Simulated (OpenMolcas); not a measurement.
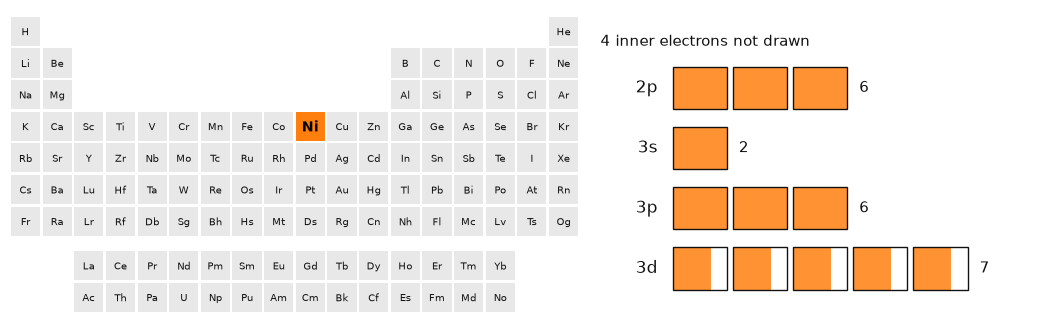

Figure 1. Left, the place of nickel in the periodic table; right, the outer shells of the leading configuration of the lowest level: a box for each of the 2l + 1 orbitals, shaded by the share of the shell that is filled, with the electron count at the right.

Multiconfigurational calculation for Ni³⁺

Ni³⁺, among 4 point charges of −2.5 e at 2.01 Å, tetrahedron (Td), whose field is part of the energies. Computed at this level: state-averaged SS-CASPT2, IPEA shift 0.25, imaginary shift 0.1 hartree, closed shells 3s 3p correlated, active space 7 electrons in the shell 3d, basis ANO-RCC-VDZP, DKH2 scalar Hamiltonian, spin-orbit coupling by RASSI with atomic mean-field integrals (OpenMolcas).

### Summary

| quantity | value |
| --- | --- |
| outcome | converged; degenerate states are split by up to 447 cm⁻¹ |
| energy of the lowest spin-free term | −1525.23224 hartree |
| energy of the lowest spin-orbit level | −1525.23502 hartree |
| CASPT2 correlation energy | −0.3682 hartree |
| largest spread among components of a term | 447.1 cm⁻¹ |
| lowest reference weight | 0.946 |
| hardware | 1 thread of Arm Neoverse V2, 24 GiB of memory available, shared host |
| wall time | 3.2 s |

### Notes

The components of ⁴T2, which symmetry makes degenerate, are split by 447 cm⁻¹ in CASPT2, and those of 8 more by over 50 cm⁻¹. This is an artefact; the levels of such states rest on averages and are uncertain by about as much. To bear in mind: point charges lack covalency, field too small at true ligand charges.

### Input file
```
&GATEWAY
Coord
1

Ni 0.0 0.0 0.0
Basis=ANO-RCC-VDZP
Group=NoSym
NoMove
AngMom=0.0 0.0 0.0
AMFI
XField
4 Angstrom 0
1.160474 1.160474 1.160474 -2.500000
1.160474 -1.160474 -1.160474 -2.500000
-1.160474 1.160474 -1.160474 -2.500000
-1.160474 -1.160474 1.160474 -2.500000
&SEWARD
&RASSCF
FileOrb=start.orb
Symmetry=1
Spin=4
nActEl=7 0 0
Inactive=9
Ras2=5
CIRoot=10 10 1
SDav=10
CIMx=300
Iter=120 100
PrWF=0.3
OrbListing=Nothing
MaxOrb=0
>>> COPY $Project.JobIph JOB001
&RASSCF
FileOrb=start.orb
Symmetry=1
Spin=2
nActEl=7 0 0
Inactive=9
Ras2=5
CIRoot=40 40 1
SDav=40
CIMx=300
Iter=120 100
PrWF=0.3
OrbListing=Nothing
MaxOrb=0
>>> COPY $Project.JobIph JOB002
&RASSI
NrOfJobIphs=2 10 40
1 2 3 4 5 6 7 8 9 10
1 2 3 4 5 6 7 8 9 10 11 12 13 14 15 16 17 18 19 20 21 22 23 24 25 26 27
28 29 30 31 32 33 34 35 36 37 38 39 40
IphNames
JOB001
JOB002
EJob
SpinOrbit
DIPRint=1.0
SOCoupling=1000.0
Subsets=2
Property=9
'ANGMOM' 1 'ANGMOM' 2 'ANGMOM' 3 'MLTPL  1' 1 'MLTPL  1' 2 'MLTPL  1' 3
'AMFI' 1 'AMFI' 2 'AMFI' 3
SOProperty=3
'ANGMOM' 1 'ANGMOM' 2 'ANGMOM' 3
>>> COPY JOB001 $Project.JobIph
&CASPT2
Multistate=10 1 2 3 4 5 6 7 8 9 10
NoMult
Frozen=5
IPEA=0.25
Imaginary=0.1
MaxIter=60
WThr=0.0 0.3 0.05
PrWF=0.5
NoMix
>>> COPY JOB002 $Project.JobIph
&CASPT2
Multistate=40 1 2 3 4 5 6 7 8 9 10 11 12 13 14 15 16 17 18 19 20 21 22
23 24 25 26 27 28 29 30 31 32 33 34 35 36 37 38 39 40
NoMult
Frozen=5
IPEA=0.25
Imaginary=0.1
MaxIter=60
WThr=0.0 0.3 0.05
PrWF=0.5
NoMix
```

The file start.orb holds starting orbitals from an earlier step. A driver script formed the levels outside the program, from RASSI's spin-orbit matrix and the CASPT2 energies (for multi-state variants, the effective Hamiltonian), averaged over the components of each term or state. The log and the time are those of the CASPT2 step.

Launched with:
```bash
OMP_NUM_THREADS=1 MOLCAS_MEM=1689 MOLCAS_PROJECT=a pymolcas a.inp > a.log  # once for each step of the input, in one work folder
```

### Log (extracts)
```
--- CASPT2 ---
Orbital specifications:
      -----------------------

      Symmetry species                           1
                                                 a
      Frozen orbitals                            5
      Inactive orbitals                          4
      Active orbitals                            5
      Secondary orbitals                        20
      Deleted orbitals                           0
      Number of basis functions                 34
Type of calculation                        SS-CASPT2
      Fock operator                              state-specific
      IPEA shift                                 0.25
      Real shift                                 0.00
      Imaginary shift                            0.10
      The input orbitals will be transformed to quasi-canonical
Reference energy:       -1524.8640443264
      E2 (Non-variational):      -0.3681095757
      Shift correction:          -0.0000837692
      E2 (Variational):          -0.3681933449
      Total energy:           -1525.2322376713
      Residual norm:              0.0000009723
      Reference weight:           0.95226
      Contributions to the CASPT2 correlation energy
      Active & Virtual Only:         -0.1467949734
      One Inactive Excited:          -0.1645814804
      Two Inactive Excited:          -0.0567331218
Reference energy:       -1524.8573782026
      E2 (Non-variational):      -0.3673038522
      Shift correction:          -0.0000828337
      E2 (Variational):          -0.3673866859
      Total energy:           -1525.2247648885
      Residual norm:              0.0000009760
      Reference weight:           0.95245
      Contributions to the CASPT2 correlation energy
      Active & Virtual Only:         -0.1462145860
      One Inactive Excited:          -0.1643461060
      Two Inactive Excited:          -0.0567431602
::    CASPT2 Root  1     Total energy:  -1525.23223767
::    CASPT2 Root  2     Total energy:  -1525.22476489
::    CASPT2 Root  3     Total energy:  -1525.22680183
::    CASPT2 Root  4     Total energy:  -1525.22676652
::    CASPT2 Root  5     Total energy:  -1525.22002262
::    CASPT2 Root  6     Total energy:  -1525.22011318
::    CASPT2 Root  7     Total energy:  -1525.22130103
::    CASPT2 Root  8     Total energy:  -1525.14228704
::    CASPT2 Root  9     Total energy:  -1525.14211915
::    CASPT2 Root 10     Total energy:  -1525.14220020
--- CASPT2 ---
Orbital specifications:
      -----------------------

      Symmetry species                           1
                                                 a
      Frozen orbitals                            5
      Inactive orbitals                          4
      Active orbitals                            5
      Secondary orbitals                        20
      Deleted orbitals                           0
      Number of basis functions                 34
Type of calculation                        SS-CASPT2
      Fock operator                              state-specific
      IPEA shift                                 0.25
      Real shift                                 0.00
      Imaginary shift                            0.10
      The input orbitals will be transformed to quasi-canonical
Reference energy:       -1524.7609151185
      E2 (Non-variational):      -0.3784628388
      Shift correction:          -0.0000875931
      E2 (Variational):          -0.3785504319
      Total energy:           -1525.1394655505
      Residual norm:              0.0000003923
      Reference weight:           0.95018
      Contributions to the CASPT2 correlation energy
      Active & Virtual Only:         -0.1508386420
      One Inactive Excited:          -0.1690810960
      Two Inactive Excited:          -0.0585431008
Reference energy:       -1524.7609151185
      E2 (Non-variational):      -0.3784755337
      Shift correction:          -0.0000876076
      E2 (Variational):          -0.3785631413
      Total energy:           -1525.1394782598
      Residual norm:              0.0000003923
      Reference weight:           0.95018
      Contributions to the CASPT2 correlation energy
      Active & Virtual Only:         -0.1508417776
      One Inactive Excited:          -0.1690910077
      Two Inactive Excited:          -0.0585427484
::    CASPT2 Root  1     Total energy:  -1525.13946555
::    CASPT2 Root  2     Total energy:  -1525.13947826
::    CASPT2 Root  3     Total energy:  -1525.13928584
::    CASPT2 Root  4     Total energy:  -1525.13918166
::    CASPT2 Root  5     Total energy:  -1525.13913892
::    CASPT2 Root  6     Total energy:  -1525.13950722
::    CASPT2 Root  7     Total energy:  -1525.13725297
::    CASPT2 Root  8     Total energy:  -1525.13722303
::    CASPT2 Root  9     Total energy:  -1525.13721977
::    CASPT2 Root 10     Total energy:  -1525.11346260
::    CASPT2 Root 11     Total energy:  -1525.11344629
::    CASPT2 Root 12     Total energy:  -1525.11345479
::    CASPT2 Root 13     Total energy:  -1525.10681355
::    CASPT2 Root 14     Total energy:  -1525.10681348
::    CASPT2 Root 15     Total energy:  -1525.10656957
::    CASPT2 Root 16     Total energy:  -1525.10331676
::    CASPT2 Root 17     Total energy:  -1525.10301058
::    CASPT2 Root 18     Total energy:  -1525.10755823
::    CASPT2 Root 19     Total energy:  -1525.10810136
::    CASPT2 Root 20     Total energy:  -1525.10800545
::    CASPT2 Root 21     Total energy:  -1525.10500432
::    CASPT2 Root 22     Total energy:  -1525.10482180
::    CASPT2 Root 23     Total energy:  -1525.10455286
::    CASPT2 Root 24     Total energy:  -1525.10327054
::    CASPT2 Root 25     Total energy:  -1525.10318416
::    CASPT2 Root 26     Total energy:  -1525.10293441
::    CASPT2 Root 27     Total energy:  -1525.09932212
::    CASPT2 Root 28     Total energy:  -1525.09901616
::    CASPT2 Root 29     Total energy:  -1525.02628065
::    CASPT2 Root 30     Total energy:  -1525.02496160
```

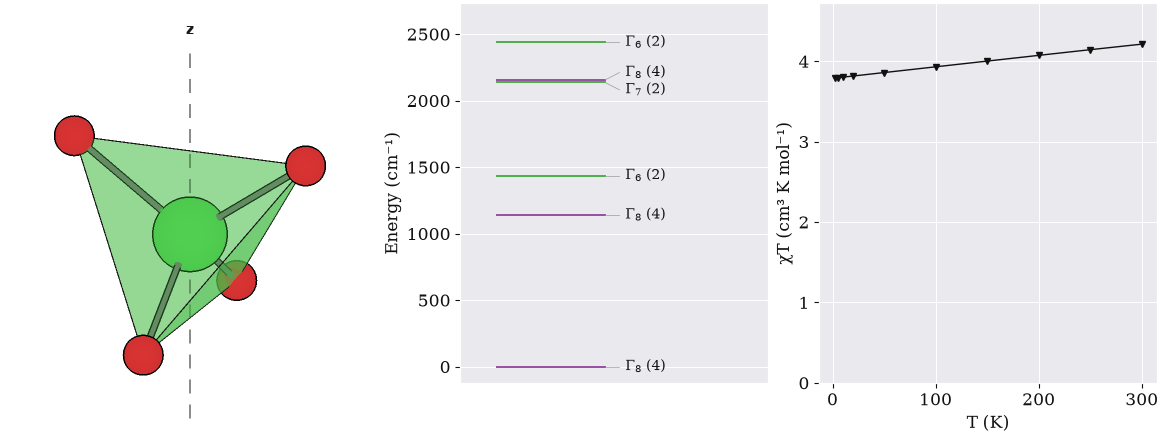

Figure 2. Ni³⁺ (3d⁷) among 4 point charges of −2.5 e at 2.01 Å, arranged as: tetrahedron (Td), with its levels and susceptibility. Labels give the representation in O, Td, D4 or D3 as the site allows (double group for half-integer spin) where it could be assigned and, in brackets, the degeneracy; spin-free states, where drawn, share the zero of the spin-orbit levels. Powder susceptibility by Van Vleck's formula. The ground level is Γ₈, 4-fold degenerate, 100 % from states of spin multiplicity 4. The next level lies at 1,140 cm⁻¹ (Γ₈). χT is 3.79 cm³ K mol⁻¹ at 2 K and 4.21 at 300 K, an effective moment of 5.81 μB.
